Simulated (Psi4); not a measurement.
# B3LYP/6-31G(d) (spherical functions) run of C3H2N2 (malononitrile)

What is the vertical ionisation energy of C3H2N2 (malononitrile) at B3LYP/6-31G* (spherical functions)? 

The calculation is run with Psi4 1.11.

**Experimental background.**

From NIST CCCBDB, for the gas: dipole moment 3.73 D.

The runs below are set against these values where they give the same quantity.

## Step 1: The molecule

C3H2N2: 7 atoms, total charge 0, spin state singlet. As SMILES, `N#CCC#N`. The shape is that of a PBE0-D4/def2-TZVP optimisation.

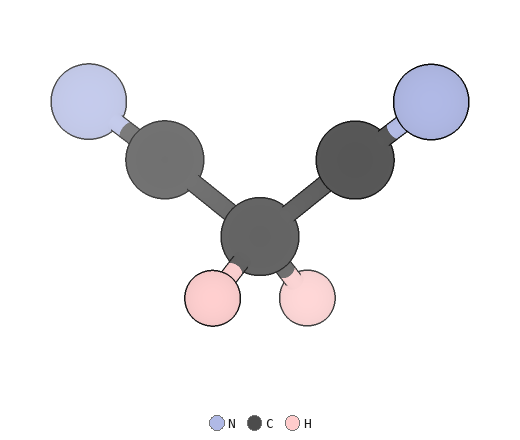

The structure, seen from a chosen angle (nitrogen light blue, carbon dark grey, hydrogen pink).

## Step 2: The energy at B3LYP/6-31G(d) (spherical functions)

c3h2n2.xyz reads:

```xyz
7
C3H2N2
N     -0.585650    -2.221530     0.657900
C     -0.391150    -1.105540     0.475580
C     -0.162590     0.319800     0.272420
C      0.648110     0.600020    -0.906290
N      1.284310     0.847250    -1.828590
H      0.334090     0.732850     1.155760
H     -1.127130     0.827150     0.173200
```

run.py reads:

```python
import psi4

psi4.set_memory(2200000000)
psi4.set_num_threads(1)
psi4.core.set_output_file('c3h2n2.out', False)

with open('c3h2n2.xyz') as f:
    atoms = ''.join(f.readlines()[2:])
mol = psi4.geometry('0 1\n' + atoms + 'symmetry c1')

psi4.set_options({
    'basis': '6-31G*',
    'puream': True,
    'e_convergence': 1e-09,
    'd_convergence': 1e-08,
    'scf_type': 'pk',
    'dft_radial_points': 99,
    'dft_spherical_points': 590,
})

energy_value = psi4.energy("b3lyp")
print(f'total energy {energy_value:.8f} hartree = {energy_value * 27.211386:.5f} eV')
for k, v in sorted(psi4.core.scalar_variables().items()):
    print(f'{k:45s} {v:18.10f}')
```

Run with:

```bash
python run.py
```

c3h2n2.out:

```text
[...]
  Running in c1 symmetry.
[...]
  Nuclear repulsion =  125.494772489757111
[...]
  Multiplicity = 1
[...]
  Nalpha       = 17
  Nbeta        = 17
[...]
    Number of basis functions: 74
[...]
   @RKS iter   1:  -224.68812881385011   -4.95977e-01   1.03027e-02 DIIS/ADIIS
[...]
   @RKS iter  12:  -224.97021014657159   -7.10543e-13   8.27819e-10 DIIS
[...]
    Orbital Energies [Eh]
    ---------------------
    Doubly Occupied:
       1A    -14.363145     2A    -14.363136     3A    -10.297604
       4A    -10.256194     5A    -10.256138     6A     -0.945845
       7A     -0.932937     8A     -0.842566     9A     -0.599924
      10A     -0.551881    11A     -0.525972    12A     -0.391046
      13A     -0.386408    14A     -0.371422    15A     -0.367519
      16A     -0.358107    17A     -0.350902
[...]
  @RKS Final Energy:  -224.97021014657159
   => Energetics <=
    Nuclear Repulsion Energy =            125.4947724897571106
    One-Electron Energy =                -550.7258740415300053
    Two-Electron Energy =                 225.1199182697887125
    DFT Exchange-Correlation Energy =     -24.8590268645873991
    Empirical Dispersion Energy =           0.0000000000000000
    VV10 Nonlocal Energy =                  0.0000000000000000
    Total Energy =                       -224.9702101465715884
[...]
 Multipole Moments:
 ------------------------------------------------------------------------------------
     Multipole            Electronic (a.u.)      Nuclear  (a.u.)        Total (a.u.)
 ------------------------------------------------------------------------------------
 L = 1.  Multiply by 2.5417464519 to convert [e a0] to [Debye]
 Dipole X            :          0.5081999           -1.0318886           -0.5236887
 Dipole Y            :         -0.9997463            2.0298453            1.0300990
 Dipole Z            :         -0.8517300            1.7292235            0.8774935
 Magnitude           :                                                    1.4509819
[...]
```

On the terminal:

```text
total energy -224.97021015 hartree = -6121.75123 eV
CURRENT ENERGY                                   -224.9702101466
CURRENT REFERENCE ENERGY                         -224.9702101466
DD SOLVATION ENERGY                                 0.0000000000
DFT FUNCTIONAL TOTAL ENERGY                      -224.9702101466
DFT TOTAL ENERGY                                 -224.9702101466
DFT VV10 ENERGY                                     0.0000000000
DFT XC ENERGY                                     -24.8590268646
GRID ELECTRONS ALPHA                               17.0000000794
GRID ELECTRONS BETA                                17.0000000794
GRID ELECTRONS TOTAL                               34.0000001587
NUCLEAR REPULSION ENERGY                          125.4947724898
ONE-ELECTRON ENERGY                              -550.7258740415
PCM POLARIZATION ENERGY                             0.0000000000
PE ENERGY                                           0.0000000000
SCF ITERATION ENERGY                             -224.9702101466
SCF ITERATIONS                                     12.0000000000
SCF TOTAL ENERGY                                 -224.9702101466
TWO-ELECTRON ENERGY                               225.1199182698
XC GRID RADIAL POINTS                              99.0000000000
XC GRID SPHERICAL POINTS                          590.0000000000
XC GRID TOTAL POINTS                           382678.0000000000
```

Wall time 14 s (1 thread of Intel Xeon Platinum 8259CL at 2.50GHz (Skylake/Cascade Lake), shared host); peak memory 0.99 GiB.

## Step 3: The doublet cation

calc.inp reads:

```
memory 2200 mb

molecule {
  1 2
  N     -1.10671810    -4.19808328     1.24325082
  C     -0.73916637    -2.08916782     0.89871595
  C     -0.30725057     0.60433441     0.51479919
  C      1.22475040     1.13387347    -1.71263989
  N      2.42699416     1.60107046    -3.45553429
  H      0.63133860     1.38488579     2.18406987
  H     -2.12996701     1.56308696     0.32730056
  units bohr
  symmetry c1
  no_reorient
  no_com
}

set basis 6-31G*
set reference uks
set puream true
set e_convergence 1e-09
set d_convergence 1e-08
set scf_type pk
set dft_radial_points 99
set dft_spherical_points 590
set maxiter 100

e, wfn = energy("b3lyp", return_wfn=True)
print_variables()
```

Run with:

```bash
psi4 -n 1 calc.inp calc.out
```

calc.out:

```text
[...]
  Running in c1 symmetry.
[...]
  Nuclear repulsion =  125.494772572845463
[...]
  Multiplicity = 2
[...]
  Nalpha       = 17
  Nbeta        = 16
[...]
    Number of basis functions: 74
[...]
   @UKS iter   1:  -224.35046618242399   -1.58314e-01   7.89506e-03 DIIS/ADIIS
[...]
   @UKS iter  16:  -224.52397497783102   -3.95062e-12   7.25414e-09 DIIS
[...]
   @S^2 Observed:                7.562080721E-01
[...]
    Orbital Energies [Eh]
    ---------------------
    Alpha Occupied:
       1A    -14.652179     2A    -14.652170     3A    -10.551236
       4A    -10.537047     5A    -10.536990     6A     -1.231338
       7A     -1.223101     8A     -1.103372     9A     -0.858453
      10A     -0.804175    11A     -0.781426    12A     -0.654710
      13A     -0.649722    14A     -0.644664    15A     -0.630928
      16A     -0.629671    17A     -0.623572
    Alpha Virtual:
      18A     -0.265211    19A     -0.259386    20A     -0.243252
      21A     -0.224450    22A     -0.158872    23A     -0.086752
      24A     -0.077220    25A     -0.049844    26A      0.054621
[...]
  @UKS Final Energy:  -224.52397497783102
   => Energetics <=
    Nuclear Repulsion Energy =            125.4947725728454628
    One-Electron Energy =                -541.6569206829983614
    Two-Electron Energy =                 216.1913789416546194
    DFT Exchange-Correlation Energy =     -24.5532058093327450
    Empirical Dispersion Energy =           0.0000000000000000
    VV10 Nonlocal Energy =                  0.0000000000000000
    Total Energy =                       -224.5239749778310170
[...]
 Multipole Moments:
 ------------------------------------------------------------------------------------
     Multipole            Electronic (a.u.)      Nuclear  (a.u.)        Total (a.u.)
 ------------------------------------------------------------------------------------
 L = 1.  Multiply by 2.5417464519 to convert [e a0] to [Debye]
 Dipole X            :         -9.0669931            8.8133048           -0.2536883
 Dipole Y            :         17.8358685          -17.3368766            0.4989919
 Dipole Z            :         15.1943781          -14.7693624            0.4250158
 Magnitude           :                                                    0.7028435
[...]
```

Wall time 29 s (1 thread of Intel Xeon Platinum 8259CL at 2.50GHz (Skylake/Cascade Lake), shared host); peak memory 0.99 GiB.

## Step 4: Summary of results

Level: B3LYP/6-31G* (spherical functions).

| quantity | value |
| --- | --- |
| singlet C3H2N2: total energy | -224.97021 Eh |
| singlet C3H2N2: dipole moment | 3.69 D |
| singlet C3H2N2: HOMO energy | -9.55 eV |
| singlet C3H2N2: LUMO energy | -0.33 eV |
| singlet C3H2N2: HOMO–LUMO gap | 9.22 eV |
| doublet cation: total energy | -224.52397 Eh |
| doublet cation: HOMO energy (highest over α and β) | -16.26 eV |
| doublet cation: LUMO energy (lowest over α and β) | -14.74 eV |
| doublet cation: ⟨S²⟩ | 0.756 |
| vertical ionisation energy (to the doublet cation) | 12.143 eV |

In words: Removing an electron at fixed nuclei costs 12.14 eV (280 kcal/mol). The negative HOMO energy of the first species, 9.55 eV, lies 2.59 eV below that difference. At B3LYP/6-31G*: The measured dipole moment is 3.73 D (NIST CCCBDB); the computed value is 0.04 D (1.1 %) too low.
